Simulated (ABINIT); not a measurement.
# Ag (Silver): phonons and their coupling to the electrons, part 3 of 5

Wanted: the coupling constant λ of Ag (Silver) at ambient pressure.

ABINIT 10.8.3; DFT PBE, scalar-relativistic, plane waves, PseudoDojo norm-conserving pseudopotentials.

So far. Step 3 (Relaxation): The volume changes by +4.8 % in this run and stands +4.8 % from the first cell. Step 4 (Self-consistent run for the response): The cell stands at -1.8 GPa: the relaxation ran with a smoothed and higher cutoff, and the difference is a stress of the finite basis. The relaxed cell has a = 4.150 Å (conventional setting).

## 7. Interpolated phonon bands

anaddb transforms the dynamical matrices to force constants and back along the path; points of the mesh come back as solved, but for the sum rule and, in polar crystals, the LO-TO term at Γ; the rest is interpolation.

Contents of anaddb.abi:

```
ddb_filepath "all_DDB"
output_file "anaddb.abo"
outdata_prefix "anaddb"
ifcflag 1
ngqpt 4 4 4
nqshft 1
q1shft 0.0 0.0 0.0
asr 1
chneut 0
dipdip 0
dipquad 0
quadquad 0
enunit 0
eivec 0
nph1l 62
qph1l 
    0.0 0.0 0.0 1.0
    0.05 0.0 0.05 1.0
    0.1 0.0 0.1 1.0
    0.15 0.0 0.15 1.0
    0.2 0.0 0.2 1.0
    0.25 0.0 0.25 1.0
    0.3 0.0 0.3 1.0
    0.35 0.0 0.35 1.0
    0.4 0.0 0.4 1.0
    0.45 0.0 0.45 1.0
    0.5 0.0 0.5 1.0
    0.5125 0.025 0.5125 1.0
    0.525 0.05 0.525 1.0
    0.5375 0.075 0.5375 1.0
    0.55 0.1 0.55 1.0
    0.5625 0.125 0.5625 1.0
    0.575 0.15 0.575 1.0
    0.5875 0.175 0.5875 1.0
    0.6 0.2 0.6 1.0
    0.6125 0.225 0.6125 1.0
    0.625 0.25 0.625 1.0
    0.375 0.375 0.75 1.0
    0.3375 0.3375 0.675 1.0
    0.3 0.3 0.6 1.0
    0.2625 0.2625 0.525 1.0
    0.225 0.225 0.45 1.0
    0.1875 0.1875 0.375 1.0
    0.15 0.15 0.3 1.0
    0.1125 0.1125 0.225 1.0
    0.075 0.075 0.15 1.0
    0.0375 0.0375 0.075 1.0
    0.0 0.0 0.0 1.0
    0.05 0.05 0.05 1.0
    0.1 0.1 0.1 1.0
    0.15 0.15 0.15 1.0
    0.2 0.2 0.2 1.0
    0.25 0.25 0.25 1.0
    0.3 0.3 0.3 1.0
    0.35 0.35 0.35 1.0
    0.4 0.4 0.4 1.0
    0.45 0.45 0.45 1.0
    0.5 0.5 0.5 1.0
    0.5 0.475 0.525 1.0
    0.5 0.45 0.55 1.0
    0.5 0.425 0.575 1.0
    0.5 0.4 0.6 1.0
    0.5 0.375 0.625 1.0
    0.5 0.35 0.65 1.0
    0.5 0.325 0.675 1.0
    0.5 0.3 0.7 1.0
    0.5 0.275 0.725 1.0
    0.5 0.25 0.75 1.0
    0.5 0.225 0.725 1.0
    0.5 0.2 0.7 1.0
    0.5 0.175 0.675 1.0
    0.5 0.15 0.65 1.0
    0.5 0.125 0.625 1.0
    0.5 0.1 0.6 1.0
    0.5 0.075 0.575 1.0
    0.5 0.05 0.55 1.0
    0.5 0.025 0.525 1.0
    0.5 0.0 0.5 1.0
```

Contents of mrgddb.in:

```
all_DDB
merged
8
dfpt_gammao_DDB
dfpt_qo_DS1_DDB
dfpt_qo_DS2_DDB
dfpt_qo_DS3_DDB
dfpt_qo_DS4_DDB
dfpt_qo_DS5_DDB
dfpt_qo_DS6_DDB
dfpt_qo_DS7_DDB
```

Started as:

```bash
> mrgddb < mrgddb.in > mrgddb.log
> OMP_NUM_THREADS=1 anaddb anaddb.abi > anaddb.log
```

Numbers of over 12 decimals in the logs are rounded to 6 here.

anaddb.abo, the main output file:

```text
[banners, grids, parts of the stress and lines that vanish by symmetry left out]
-outvars_anaddb: echo values of input variables ----------------------

 Flags :
[...]
Phonon wavevector (reduced coordinates) :  0.00000  0.00000  0.00000
 Phonon energies in Hartree :
[...]
Phonon frequencies in cm-1    :
-  0.000000E+00  0.000000E+00  0.000000E+00
[...]
Phonon wavevector (reduced coordinates) :  0.05000  0.00000  0.05000
 Phonon energies in Hartree :
[...]
Phonon frequencies in cm-1    :
-  1.541201E+01  1.541201E+01  2.603685E+01
[...]
Phonon wavevector (reduced coordinates) :  0.10000  0.00000  0.10000
 Phonon energies in Hartree :
[...]
Phonon frequencies in cm-1    :
-  3.086789E+01  3.086789E+01  5.142466E+01
[...]
Phonon wavevector (reduced coordinates) :  0.15000  0.00000  0.15000
 Phonon energies in Hartree :
[...]
Phonon frequencies in cm-1    :
-  4.609739E+01  4.609739E+01  7.537608E+01
[...]
Phonon wavevector (reduced coordinates) :  0.20000  0.00000  0.20000
 Phonon energies in Hartree :
[...]
Phonon frequencies in cm-1    :
-  6.049610E+01  6.049610E+01  9.699453E+01
  Phonon wavevector (reduced coordinates) :  0.25000  0.00000  0.25000
 Phonon energies in Hartree :
[...]
Phonon frequencies in cm-1    :
-  7.337856E+01  7.337856E+01  1.154764E+02
  Phonon wavevector (reduced coordinates) :  0.30000  0.00000  0.30000
 Phonon energies in Hartree :
[...]
Phonon frequencies in cm-1    :
-  8.424912E+01  8.424912E+01  1.303360E+02
  Phonon wavevector (reduced coordinates) :  0.35000  0.00000  0.35000
 Phonon energies in Hartree :
[...]
Phonon frequencies in cm-1    :
-  9.287724E+01  9.287724E+01  1.414871E+02
  Phonon wavevector (reduced coordinates) :  0.40000  0.00000  0.40000
 Phonon energies in Hartree :
[...]
Phonon frequencies in cm-1    :
-  9.917389E+01  9.917389E+01  1.491357E+02
  Phonon wavevector (reduced coordinates) :  0.45000  0.00000  0.45000
 Phonon energies in Hartree :
[...]
Phonon frequencies in cm-1    :
-  1.030407E+02  1.030407E+02  1.535771E+02
  Phonon wavevector (reduced coordinates) :  0.50000  0.00000  0.50000
 Phonon energies in Hartree :
[...]
Phonon frequencies in cm-1    :
-  1.043503E+02  1.043503E+02  1.550318E+02
  Phonon wavevector (reduced coordinates) :  0.51250  0.02500  0.51250
 Phonon energies in Hartree :
[...]
Phonon frequencies in cm-1    :
-  1.042306E+02  1.045196E+02  1.548631E+02
  Phonon wavevector (reduced coordinates) :  0.52500  0.05000  0.52500
 Phonon energies in Hartree :
[...]
Phonon frequencies in cm-1    :
-  1.038730E+02  1.050266E+02  1.543591E+02
  Phonon wavevector (reduced coordinates) :  0.53750  0.07500  0.53750
 Phonon energies in Hartree :
[...]
Phonon frequencies in cm-1    :
-  1.032825E+02  1.058687E+02  1.535255E+02
[...]
Phonon wavevector (reduced coordinates) :  0.50000  0.17500  0.67500
 Phonon energies in Hartree :
[...]
Phonon frequencies in cm-1    :
-  1.000497E+02  1.167791E+02  1.403832E+02
  Phonon wavevector (reduced coordinates) :  0.50000  0.15000  0.65000
 Phonon energies in Hartree :
[...]
Phonon frequencies in cm-1    :
-  1.007588E+02  1.134952E+02  1.439340E+02
  Phonon wavevector (reduced coordinates) :  0.50000  0.12500  0.62500
 Phonon energies in Hartree :
[...]
Phonon frequencies in cm-1    :
-  1.015684E+02  1.106691E+02  1.471164E+02
  Phonon wavevector (reduced coordinates) :  0.50000  0.10000  0.60000
 Phonon energies in Hartree :
[...]
Phonon frequencies in cm-1    :
-  1.024020E+02  1.083554E+02  1.498507E+02
  Phonon wavevector (reduced coordinates) :  0.50000  0.07500  0.57500
 Phonon energies in Hartree :
[...]
Phonon frequencies in cm-1    :
-  1.031742E+02  1.065767E+02  1.520645E+02
  Phonon wavevector (reduced coordinates) :  0.50000  0.05000  0.55000
 Phonon energies in Hartree :
[...]
Phonon frequencies in cm-1    :
-  1.038004E+02  1.053288E+02  1.536955E+02
  Phonon wavevector (reduced coordinates) :  0.50000  0.02500  0.52500
 Phonon energies in Hartree :
[...]
Phonon frequencies in cm-1    :
-  1.042086E+02  1.045930E+02  1.546950E+02
  Phonon wavevector (reduced coordinates) :  0.50000  0.00000  0.50000
 Phonon energies in Hartree :
[...]
Phonon frequencies in cm-1    :
-  1.043503E+02  1.043503E+02  1.550318E+02
-
```

Run time: 0.58 s. Hardware: 1 thread of Arm Neoverse V2, shared host.

Read from the output:

- lowest frequency on the path: 0 cm⁻¹

Anaddb. The phonon branches at the labelled points (cm⁻¹):

| point | branch 1 | branch 2 | branch 3 |
| --- | --- | --- | --- |
| Γ | 0 | 0 | 0 |
| X | 104 | 104 | 155 |
| U | 94 | 120 | 140 |
| jump to K | 94 | 120 | 140 |
| Γ | 0 | 0 | 0 |
| L | 70 | 70 | 158 |
| W | 99 | 128 | 128 |
| X | 104 | 104 | 155 |

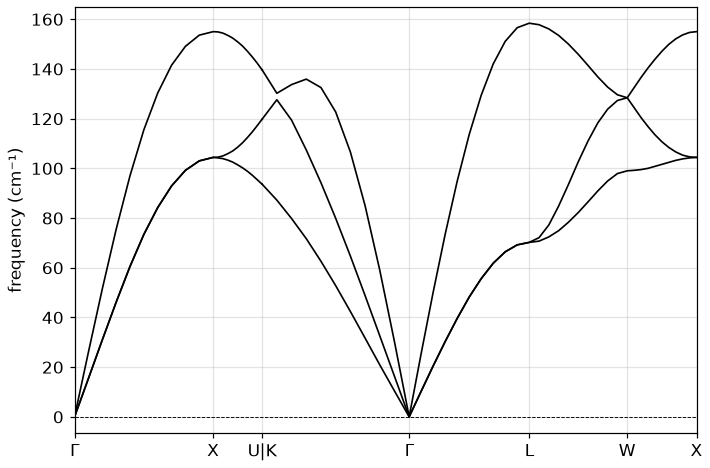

Phonon branches along the path.

All branches are real along the path.

## 8. Density of states

Sums over the zone need many more wavevectors than were solved, so the interpolation is sampled on a dense mesh.

Contents of anaddb.abi:

```
ddb_filepath "all_DDB"
output_file "anaddb.abo"
outdata_prefix "anaddb"
ifcflag 1
ngqpt 4 4 4
nqshft 1
q1shft 0.0 0.0 0.0
asr 1
chneut 0
dipdip 0
dipquad 0
quadquad 0
prtdos 2
ng2qpt 19 19 19
dosdeltae 4.5563e-06
ntemper 11
temperinc 100.0
tempermin 0.0
```

Started as:

```bash
> OMP_NUM_THREADS=1 anaddb anaddb.abi > anaddb.log
```

anaddb.abo, the main output file:

```text
[banners, grids, parts of the stress and lines that vanish by symmetry left out]
-outvars_anaddb: echo values of input variables ----------------------

 Flags :
     ifcflag         1
 Miscellaneous information :
         asr         1
      chneut         0
 Interatomic Force Constants Inputs :
      dipdip         0
     dipquad         0
    quadquad         0
      ifcana         0
      ifcout         0
 Description of grid 1 :
        brav         1
       ngqpt         4         4         4
      nqshft         1
      q1shft
                     0.00000000E+00  0.00000000E+00  0.00000000E+00
 Phonon DOS information :
   dosdeltae  4.55630000E-06
    dossmear  4.55633525E-06
 Description of grid 2 (Fourier interp. or BZ sampling):
      ng2qpt        19        19        19
      ngrids         4
      q2shft         0.00000000E+00  0.00000000E+00  0.00000000E+00

================================================================================

 read the DDB information and perform some checks

  ==== Info on the Cryst% object ====
 Real(R)+Recip(G) space primitive vectors, cartesian coordinates (Bohr,Bohr^-1):
 R(1)=  0.0000000  3.9207314  3.9207314  G(1)= -0.1275272  0.1275272  0.1275272
 R(2)=  3.9207314  0.0000000  3.9207314  G(2)=  0.1275272 -0.1275272  0.1275272
 R(3)=  3.9207314  3.9207314  0.0000000  G(3)=  0.1275272  0.1275272 -0.1275272
 Unit cell volume ucvol=  1.2054002E+02 bohr^3
 Angles (23,13,12)=  6.00000000E+01  6.00000000E+01  6.00000000E+01 degrees
 Time-reversal symmetry is present
 Reduced atomic positions [iatom, xred, symbol]:
    1)    0.0000000  0.0000000  0.0000000  Ag

 DDB file with 8 blocks has been read.

================================================================================

 Calculation of the interatomic forces

       Homogeneous q point set in the B.Z.
 Grid q points  :       64
  1)   0.00000000E+00  0.00000000E+00  0.00000000E+00
  2)   2.50000000E-01  0.00000000E+00  0.00000000E+00
  3)   5.00000000E-01  0.00000000E+00  0.00000000E+00
  4)  -2.50000000E-01  0.00000000E+00  0.00000000E+00
  5)   0.00000000E+00  2.50000000E-01  0.00000000E+00
  6)   2.50000000E-01  2.50000000E-01  0.00000000E+00
  7)   5.00000000E-01  2.50000000E-01  0.00000000E+00
  8)  -2.50000000E-01  2.50000000E-01  0.00000000E+00
  9)   0.00000000E+00  5.00000000E-01  0.00000000E+00
 10)   2.50000000E-01  5.00000000E-01  0.00000000E+00
 11)   5.00000000E-01  5.00000000E-01  0.00000000E+00
 12)  -2.50000000E-01  5.00000000E-01  0.00000000E+00
 13)   0.00000000E+00 -2.50000000E-01  0.00000000E+00
 14)   2.50000000E-01 -2.50000000E-01  0.00000000E+00
[...]
58)   2.50000000E-01  5.00000000E-01 -2.50000000E-01
 59)   5.00000000E-01  5.00000000E-01 -2.50000000E-01
 60)  -2.50000000E-01  5.00000000E-01 -2.50000000E-01
 61)   0.00000000E+00 -2.50000000E-01 -2.50000000E-01
 62)   2.50000000E-01 -2.50000000E-01 -2.50000000E-01
 63)   5.00000000E-01 -2.50000000E-01 -2.50000000E-01
 64)  -2.50000000E-01 -2.50000000E-01 -2.50000000E-01

 The interatomic forces have been obtained

================================================================================

 Calculation of phonon density of states

 Average speed of sound partial sums:     0.9894052625E-03 (at units)
-                                   =           2.1645 [km/s]

 Debye frequency from partial sums:     0.7806939109E-03 (Ha)
-                                 =     0.5136719172E+01 (THz)
-Debye temperature from partial sums:     0.2465236391E+03 (K)

 Average speed of sound:     0.9592617664E-03 (at units)
-                      =           2.0986 [km/s]

 Debye frequency from DOS:     0.7569090729E-03 (Ha)
-                        =     0.4980222456E+01 (THz)
-Debye temperature from DOS:     0.2390129813E+03 (K)

-
```

Wall time 0.63 s (1 thread).

This step gave:

* share of modes beyond 3i cm⁻¹ on the dense interpolated mesh: 0
* zero-point energy per atom: 18.83 meV
* heat capacity at 300 K: 24.42 J/(mol atoms K)
* vibrational entropy at 300 K: 44.60 J/(mol atoms K)

Tetrahedra. The phonon density of states by wavenumber; read off at these points:

| wavenumber (cm⁻¹) | phonon density of states (1/cm⁻¹/cell) |
| --- | --- |
| 0.0 | 0 |
| 10.0 | 1.3e-4 |
| 20.0 | 0.00107 |
| 30.0 | 0.0027 |
| 40.0 | 0.00519 |
| 50.0 | 0.00892 |
| 60.0 | 0.0150 |
| 70.0 | 0.0301 |
| 80.0 | 0.0372 |
| 90.0 | 0.0395 |
| 97.0 | 0.0410 |
| 100.0 | 0.0338 |
| 110.0 | 0.0236 |
| 120.0 | 0.0192 |
| 130.0 | 0.00936 |
| 140.0 | 0.0501 |
| 144.0 | 0.0548 |
| 150.0 | 0.0207 |
| 160.0 | 0 |

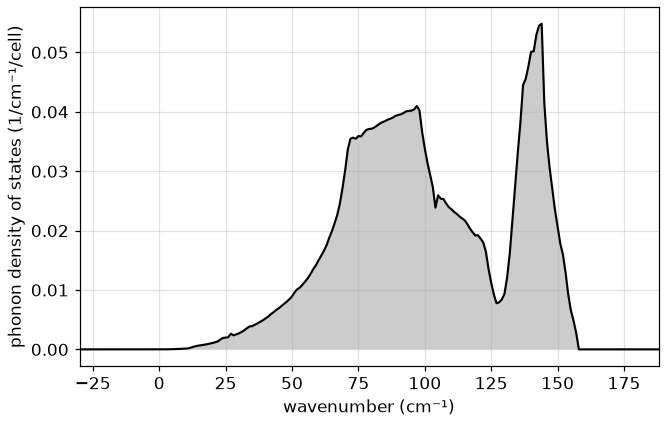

Phonon density of states against wavenumber.

Harmonic thermodynamic functions per atom, summed over the density of states scaled to three modes an atom; melting is ignored. Thermodynamic functions:

| T (K) | F_vib (meV/atom) | S (J/mol-atom/K) | C_V (J/mol-atom/K) |
| --- | --- | --- | --- |
| 0 | 18.83 | 0 | 0 |
| 50 | 17.69 | 7.141 | 13.13 |
| 100 | 10.74 | 19.18 | 20.76 |
| 200 | -17.99 | 34.81 | 23.78 |
| 300 | -59.47 | 44.6 | 24.42 |
| 400 | -109.5 | 51.66 | 24.64 |
| 500 | -166 | 57.17 | 24.75 |
| 600 | -227.7 | 61.69 | 24.81 |
| 700 | -293.7 | 65.52 | 24.84 |
| 800 | -363.3 | 68.84 | 24.87 |
| 900 | -436.2 | 71.77 | 24.88 |
| 1000 | -512 | 74.39 | 24.89 |

At 300 K the heat capacity has reached 98 % of the Dulong-Petit value.

## 9. Levels on a dense mesh

The coupling is a sum over pairs of states at the Fermi level and needs a much denser mesh than the density does.

Contents of nscf.abi:

```
# bands on a dense mesh
iscf -2
getden_filepath "gso_DEN"
tolwfr 1.0d-16
nbdbuf 2
prtwf 1

# basis, mesh and filling
ecut 37.0
ngkpt 36 36 36
nshiftk 1
shiftk 0.0 0.0 0.0
istwfk *1
occopt 7
tsmear 0.01
nband 16
nstep 100
diemac 1000000.0
prtebands 0
prtgsr 0

# cell and atoms
acell 3*1.0 Angstrom
rprim 
    0.0 2.07476169 2.07476169
    2.07476169 0.0 2.07476169
    2.07476169 2.07476169 0.0
ntypat 1
znucl 47
natom 1
typat 1
xred 
    0.0 0.0 0.0
pp_dirpath "./pseudo"
pseudos "Ag.upf"
```

Started as:

```bash
> OMP_NUM_THREADS=1 mpirun -n 16 abinit nscf.abi > nscf.log
```

nscf.abo, the main output file:

```text
[banners, grids, parts of the stress and lines that vanish by symmetry left out]
- input  file    -> nscf.abi
- output file    -> nscf.abo
- root for input  files -> nscfi
[...]
Symmetries : space group Fm -3 m (#225); Bravais cF (face-center cubic)
[...]
mpw =        1316          nfft =       32768          nkpt =        1240
[...]
== DATASET  1 ==================================================================
[...]
cutoff_energies: {ecut:  37.0, pawecutdg:  -1.0, }
[...]
-outvars: echo values of variables after computation
            acell      1.8897261259E+00  1.8897261259E+00  1.8897261259E+00 Bohr
================================================================================
```

It took 20 s on 16 MPI ranks.

[end of part 3 of 5]

[Host names and launcher messages were left out of these logs when they were recorded.]

[Logs are printed without paths, hosts, clocks, repeated set-up lines and the standing remarks that a program may print on its own settings, such as how far it seeks lower states.]

[Hosts, paths, dates, database ids (printed as entryN), source tags and the programs' standing remarks are cut or masked in the printed files.]
